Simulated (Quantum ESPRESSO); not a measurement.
# Zone-centre vibrations of NaHO

NaHO in the trigonal space group R3m; a = 3.757 Å and c = 7.393 Å. Zone-centre modes computed with PBEsol in Quantum ESPRESSO, at the computed lattice constants. Each line is drawn with a width of 8 cm⁻¹, chosen for the plot; the lines are those of transverse modes, and the longitudinal ones of polar modes lie higher.

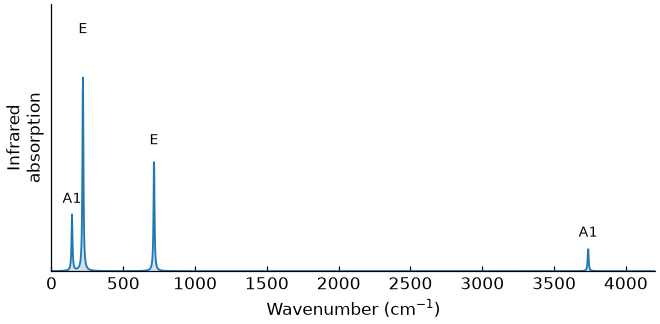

Of the 9 modes at the zone centre three are acoustic. The other 6 lie at four frequencies. In the infrared spectrum the E mode at 218.9 cm⁻¹ is the strongest.

The structure is taken as given: this run doesn't tell whether it is the form that the compound takes at room conditions.

Measured cost of this study's runs, whether or not they are used above (PBEsol, NaHO, 3 atoms, k-mesh 9×9×9, cutoff 45 Ry), on shared hosts:

| program | run | hardware | wall time |
| --- | --- | --- | --- |
| Quantum ESPRESSO's pw.x | SCF | 4 MPI ranks of Arm Neoverse V2 | 4.6 s |
| Quantum ESPRESSO's ph.x | phonons by linear response | 4 MPI ranks of Arm Neoverse V2 | 96 s |
| Quantum ESPRESSO's dynmat.x | zone-centre modes, IR and Raman | 1 thread of Arm Neoverse V2 | 0.47 s |

Each time is that of one step. Some steps read the files of earlier runs, which need not all be listed here.

[This study's Quantum ESPRESSO runs used version 7.5.]
